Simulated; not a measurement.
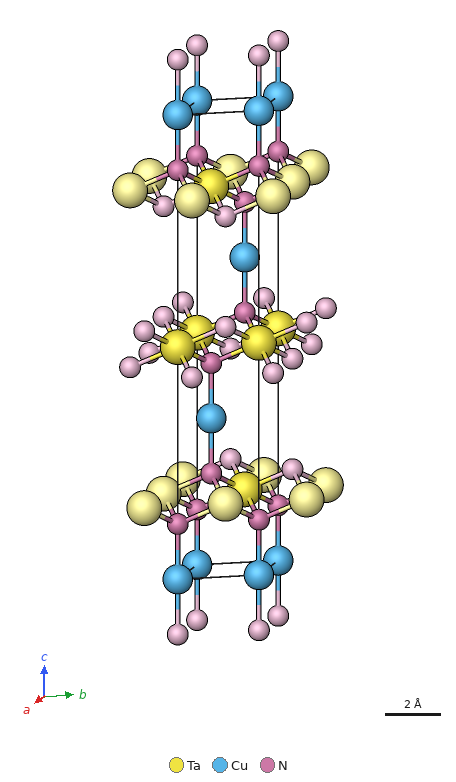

*The structure (ball-and-stick view of the cell 3 times as large as that of the calculation, set on its symmetry axes, seen slightly off an axis; neighbours outside the cell are drawn fainter). An atom can appear more than once, as a periodic image.*

Near neighbours in the periodic cell (some may lie outside the picture): Ta has 6 N at 1.99 Å; Cu has 2 N at 2.08 Å; N has 1 Cu at 2.08 Å and 3 Ta at 1.99 Å.

# TaCuN$_{2}$: single-point calculation

The run: single-point calculation of TaCuN$_{2}$ (4 atoms in the cell). Method and program: DFT PBEsol, scalar-relativistic, plane waves, PAW, no spin polarisation.

The structure derives from an entry of the Crystallography Open Database. It belongs to a series of runs on one base structure; here: the database's cell and atoms. Figures and captions count atoms from 1; the log counts them from 0 in places.

## Input
```yaml
crystal:
  lattice:
    - [1.5680009383, 0.9052857638, 5.81267]
    - [-1.5680009383, 0.9052857638, 5.81267]
    - [0.0, -1.8105715276, 5.81267]
  atoms:
    - { symbol: Ta, position: [0.5, 0.5, 0.5] }
    - { symbol: Cu, position: [0.0, 0.0, 0.0] }
    - { symbol: "N", position: [0.119, 0.119, 0.119] }
    - { symbol: "N", position: [0.881, 0.881, 0.881] }
basis:
  ecutwfc: 420
kpoints:
  mp_grid: { grid: [12, 12, 12] }
hamiltonian:
  xc: pbesol
scf:
  occupations: { method: gaussian, width: 0.02 }
output:
  forces: true
  stress: true
  eigenvalues: true
  populations: true
  write_density: true
  write_potential: true
  elf: true
  volumetric_format: npy
```

Launch command:
```bash
dft run input.yaml --threads 1 --pin off --max-ram 2560MiB --backend cpu --events-out ev --progress --plain --runs-dir out
```

## The program's output
```
basis.fft_grid_basis auto: the FFT boxes are laid along the combinations [[1, -1, 0], [0, 1, 0], [0, -1, 1]] of the cell's own vectors, 3.136, 6.088 and 3.136 Å long. The dense box has 24×45×24 points. Along the cell's own vectors, as sized, it would have 45×45×45, 3.52 times as many. Of the 12 symmetry operations that the crystal satisfies within crystal.symmetry.tolerance (time reversal apart; of a slab, those that keep its plane) the dense box along the cell's own vectors carries 12, and the one as laid loses 8 of those. basis.fft_grid_basis: typed keeps the cell's own vectors: state it where this run's energies or levels are differenced outside the engine with another run's, or held beside a run that keeps those vectors. Those combinations have planes normal to reciprocal vector 3, as the cell's own vectors have. Each planar average written beside output.write_density, output.write_potential has a row for each plane of the box: 24. The volumetric files lie along those combinations, not along the cell's own vectors: a cube or XSF file states them, and fields.json those of NumPy files.
Engine: dft, aarch64-unknown-linux-gnu
Pseudopotentials: kind: paw
Pseudopotential: Ta, paw, valence charge 13, recommended cutoff 420 eV (normal), Ta.paw
Pseudopotential: Cu, paw, valence charge 19, recommended cutoff 420 eV (normal), Cu.paw
Pseudopotential: N, paw, valence charge 5, recommended cutoff 420 eV (normal), N.paw
Functional definition: PBEsol
  exchange = pbesol_x
  correlation = pbesol_c
Crystal: 4 atoms, lattice volume = 49.506 Å³
Basis set: ecut = 420 eV, 973 PW (Γ), FFT grids on a1−a2, a2, −a2+a3, exchange–correlation on 48×90×48 points (8 copies of the dense FFT grid, shifted against one another)
Bands: 26, of which v1, the nominal top of the filled ones, is band 21 counted from 1 (20 counted from 0)
Symmetry: 12 space group operations
Space group: R-3m (ITA 166), of the structure as read, at distance tolerance 3.7e-5 Å
k-points: 189 of 1728
Non-local potential: Ta, projectors of the file, l = 0: 3, l = 1: 2, l = 2: 2, l = 3: 1
Non-local potential: Cu, projectors of the file, l = 0: 3, l = 1: 2, l = 2: 3, l = 3: 1
Non-local potential: N, projectors of the file, l = 0: 2, l = 1: 2, l = 2: 1
PAW form: soft (Blöchl's): semilocal exchange-correlation on the pseudo side does not see the compensation charge
PAW frozen core: Ta, regenerated for the run's functional, and the local potential with it (the file was generated under x = pbe(κ = 0.804, μ = 0.2195149727645171), c = pbe(β = 0.06672455060314922))
PAW frozen core: Cu, regenerated for the run's functional, and the local potential with it (the file was generated under x = pbe(κ = 0.804, μ = 0.2195149727645171), c = pbe(β = 0.06672455060314922))
PAW frozen core: N, regenerated for the run's functional, and the local potential with it (the file was generated under x = pbe(κ = 0.804, μ = 0.2195149727645171), c = pbe(β = 0.06672455060314922))
PAW one-centre angular grid: Ta, 590 points (default); XC on 64 Gauss nodes
PAW one-centre angular grid: Cu, 590 points (default); XC on 64 Gauss nodes
PAW one-centre angular grid: N, 110 points (default); XC on 64 Gauss nodes
Initial density: superposition of atomic densities (neutral atoms: chi_scale 0, normalization atom), corrected by the library's trained network
Initial wavefunctions: pseudopotential atomic-orbital guess
Functional: x = pbesol(κ = 0.804, μ = 0.12345679012345678), c = pbesol(β = 0.046)
SCF iter   1: F=—  HF=-17153.166212 eV  |F-HF|=—  |Δ(HF+E_count)|=         —  Δρ=1.72e-2  dr2=1.30e-1  ethr=1.77e-3  ⟨swp⟩=6.0  Hψ=20368  notcnv=0
preconditioner: auto → none  [insulator: Δε(μ)=0.701 eV  Ē_g=8.419 eV  σ=0.020 eV  W_gap=1.00  n_scr=16 (ndim 8)  ℏωp=26.9 eV  f_vac=0.003  D(μ)=0.00/eV (n_scr^D=0)  ε∞_Penn≈11.2]
SCF iter   2: F=—  HF=-17153.142041 eV  |F-HF|=—  |Δ(HF+E_count)|=   2.42e-2  Δρ=4.76e-3  dr2=1.13e-2  ethr=3.09e-4  ⟨swp⟩=2.0  Hψ=8398  notcnv=0  defer=189
SCF iter   3: F=—  HF=-17153.139239 eV  |F-HF|=—  |Δ(HF+E_count)|=   2.80e-3  Δρ=2.77e-3  dr2=2.61e-3  ethr=2.69e-5  ⟨swp⟩=2.0  Hψ=7575  notcnv=0  defer=189
SCF iter   4: F=—  HF=-17153.138763 eV  |F-HF|=—  |Δ(HF+E_count)|=   4.76e-4  Δρ=5.22e-4  dr2=6.81e-5  ethr=6.21e-6  ⟨swp⟩=2.0  Hψ=6982  notcnv=0  defer=189
SCF iter   5: F=—  HF=-17153.138787 eV  |F-HF|=—  |Δ(HF+E_count)|=   2.46e-5  Δρ=4.66e-5  dr2=6.68e-7  ethr=1.62e-7  ⟨swp⟩=2.4  Hψ=7103  notcnv=0  defer=189
SCF iter   6: F=-17153.138787 eV  HF=-17153.138787 eV  |F-HF|=2.14e-9  |Δ(HF+E_count)|=   2.74e-8  Δρ=9.40e-6  dr2=2.22e-8  ethr=2.38e-10  ⟨swp⟩=13.2  Hψ=36510  notcnv=0
SCF 1 converged in 6 iterations: F = -17153.138787 eV  dr2 = 2.22e-8
  Residual-converged pass: ⟨swp⟩=1.0  Hψ=5670  notcnv=0  max |occ|·‖R‖ = 7.1e-9 eV (tolerance 1.0e-8 eV)  dr2=2.22e-8  dr2_onsite=5.45e-9  max |Δocc| = 2.4e-208
  greatest PAW one-centre occupation: 1.000 electrons in one spin orbital (limit 2), on the Cu atom at site 1 (counted from 0), in its partial waves of l = 0
```

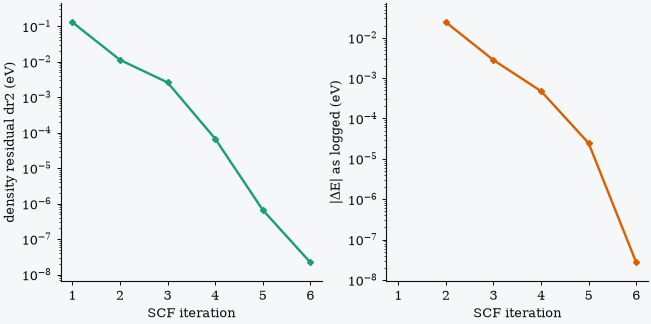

*Convergence of the self-consistent field: density residual dr2 and size of the energy change against the SCF iteration.*

The residual falls at every step.

```
SCF converged after 6 iterations
Free energy (F): -17153.138787 eV
Harris-Foulkes:  -17153.138787 eV  (|F-HF|=2.14e-9)
Internal energy: -17153.138787 eV  (E = F + TS)
E sigma→0 (E₀):  -17153.138787 eV
Fermi energy:    13.124647 eV
--- Per-component energies (eV) ---
  E_band       = -573.047818
  E_kinetic    = 933.342909
  E_local      = -6068.946543  (includes V_loc(G=0)·N_el)
  E_nonlocal   = 510.181527
  E_hartree    = 2569.746864
  E_xc         = -424.324759
  E_vxc        = -470.095359  (∫ρ·V_xc dr)
  E_paw        = -10152.054464  (= ΣΔE_a)
  E_vpaw       = -617.023960  (= ΣTr[D̂ρ^β])
  E_aug_tail   = 0.000495  (compensation charges beyond the density's cutoff)
  E_ewald      = -4521.560863
  E_core_change = 0.476046  (= ΣΔE_core)
  E_smearing   = -0.000000  (= −TS)
  E_closure    = -0.000000  (closes the sum)
  Σ components = -17153.138787   (vs F -17153.138787, Δ=0.00e0)
--- Forces (eV/Å), atoms counted from 1 ---
  atom   1  Ta     0.00000000     0.00000000     0.00000000
  atom   2  Cu     0.00000000     0.00000000    -0.00000000
  atom   3  N     -0.00000000     0.00000000    -6.40762299
  atom   4  N     -0.00000000    -0.00000000     6.40762299
  max |Σ_I F_I| component: 1.78e-15 eV/Å
--- Stress (GPa, compression-positive) ---
       25.116032      -0.000000       0.000000
        0.000000      25.116032       0.000000
        0.000000       0.000000       2.475300
  P = ⅓ Tr σ = 17.5691 GPa (175.691 kbar)
--- Band table (eV; the first three rows and the last of 189) ---
  k-point 0: bands = ["-98.7442", "-56.3988", "-56.2274", "-56.2274", "-55.4270", "-22.1506", "-21.8514", "-21.8514", "-4.0661", "0.0618", "5.4756", "6.1349", "6.1349", "9.4917", "10.2362", "10.8036", "10.8036", "11.0378", "11.0378", "12.2434", "12.2434", "14.0640", "14.3359", "14.3359", "17.1524", "20.4813"]
  k-point 1: bands = ["-98.7442", "-56.3988", "-56.2277", "-56.2275", "-55.4243", "-22.1423", "-21.9071", "-21.8629", "-3.8919", "-0.1025", "5.6049", "6.1836", "6.2695", "9.5140", "10.4273", "10.7794", "10.8292", "11.0134", "11.0298", "11.6982", "11.8857", "14.1266", "14.6775", "14.7678", "17.2140", "20.2934"]
  k-point 2: bands = ["-98.7441", "-56.3987", "-56.2288", "-56.2277", "-55.4170", "-22.1202", "-22.0557", "-21.8942", "-3.4114", "-0.5017", "5.9743", "6.3114", "6.6442", "9.4300", "10.3497", "10.7721", "10.8633", "10.9743", "11.0382", "11.2993", "11.3517", "14.2929", "15.1297", "15.5522", "17.2556", "19.8348"]
  k-point 188: bands = ["-98.7441", "-56.3988", "-56.2273", "-56.2273", "-55.4270", "-22.1510", "-21.8514", "-21.8514", "-4.0037", "-0.1799", "6.1648", "6.1648", "6.6130", "8.2349", "9.8104", "10.6641", "10.6641", "10.8136", "10.8136", "12.6985", "12.6985", "14.2971", "14.2971", "15.3426", "16.7744", "20.2450"]
--- Löwdin populations: 4 sites ---
  site symbol       q [e]
     0     Ta     11.7004
     1     Cu     18.4766
     2      N      5.8225
     3      N      5.8225
  spilling = 0.004237 (of n_electrons = 42.000000)
```

## File populations.tsv
```
# site	symbol	l	j	q
# orbitals = lowdin
# n_electrons = 42.000000
# spilling = 0.004237
0	Ta	0_5S	-	1.944282
0	Ta	0_6S	-	0.541056
0	Ta	1_5P	-	5.974960
0	Ta	2_5D	-	3.240139
1	Cu	0_3S	-	1.997932
1	Cu	0_4S	-	0.752044
1	Cu	1_3P	-	5.998896
1	Cu	2_3D	-	9.727702
2	N	0_2S	-	1.525330
2	N	1_2P	-	4.297192
3	N	0_2S	-	1.525330
3	N	1_2P	-	4.297192
```

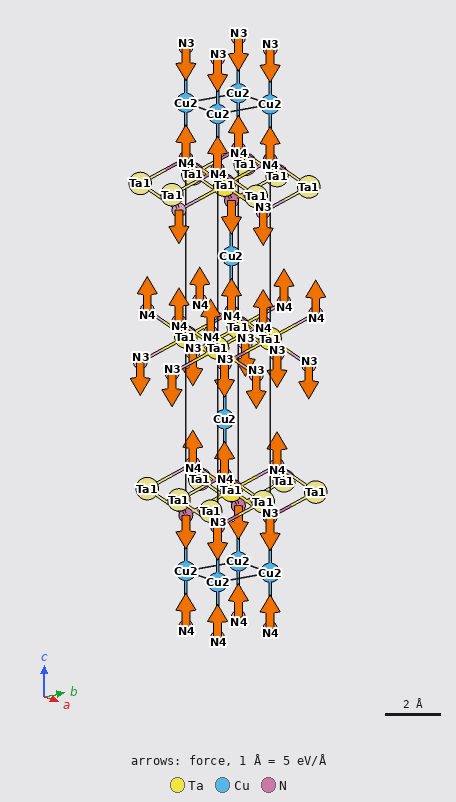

*Forces on the atoms as orange arrows (ball-and-stick view of the cell 3 times as large as that of the calculation, set on its symmetry axes, seen slightly off an axis; neighbours outside the cell are drawn fainter; atoms are numbered from 1 in the order of the input).*

The largest act on N3, N4 (6.41 eV/Å). The geometry is not a stationary point of this energy.

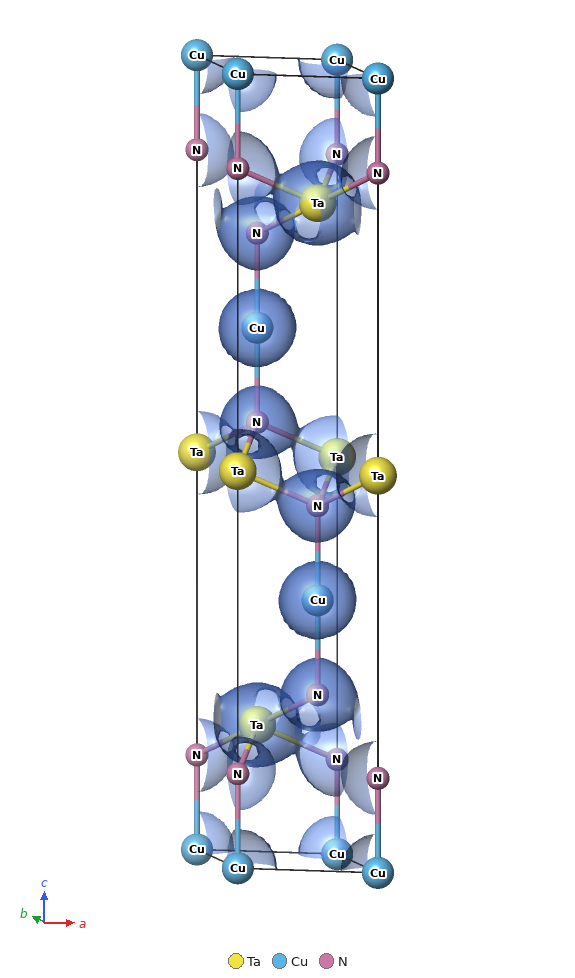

*Isosurface of the valence electron density at 0.8 e/Å³ (blue), seen slightly off an axis. Sticks mark near contacts. The outline is the cell set on symmetry axes.*

At this value the density is joined into sheets; it holds about 80 % of the electrons treated as valence (semicore included). It is pinched off along the Cu–N (2.08 Å) contacts. On the grid the lowest density along these lines, outside the cores, is 0.92 e/Å³ (Ta–N, 1.99 Å) and 0.51 e/Å³ (Cu–N, 2.08 Å). The fields are those of the smooth PAW valence density.

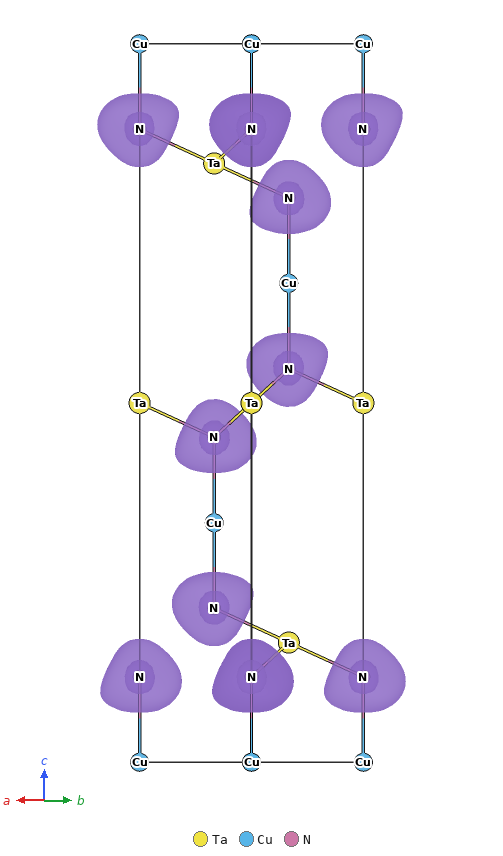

*Isosurface of the electron localisation function at 0.6 (purple), seen along [110]. Core shells and regions of very low density are left out. Sticks mark near contacts. The outline is the cell set on symmetry axes.*

Values along the shortest contacts: Ta–N (1.99 Å): the ELF peaks at about 0.80 in the valence shell of N, 0.6 Å from its nucleus, and drops to about 0.25 between the two atoms. Cu–N (2.08 Å): the ELF is about 0.25 at the midpoint.

## Results in brief

| quantity | value |
| --- | --- |
| outcome | converged |
| space group (tolerance 0.01 Å) | R-3m (166) |
| electrons treated | 42 |
| free energy | −17153.1388 eV |
| Fermi energy | 13.125 eV |
| gap on the k-point mesh | 0.85 eV |
| pressure | 17.57 GPa |
| largest force (length of the vector) | 6.408 eV/Å |
| hardware | 1 thread of Arm Neoverse V1, 24 GiB of memory available, shared host |
| wall time | 17 s |
| peak memory | 0.48 GiB |

## Notes

Spin–orbit coupling is left out, which matters for Ta.
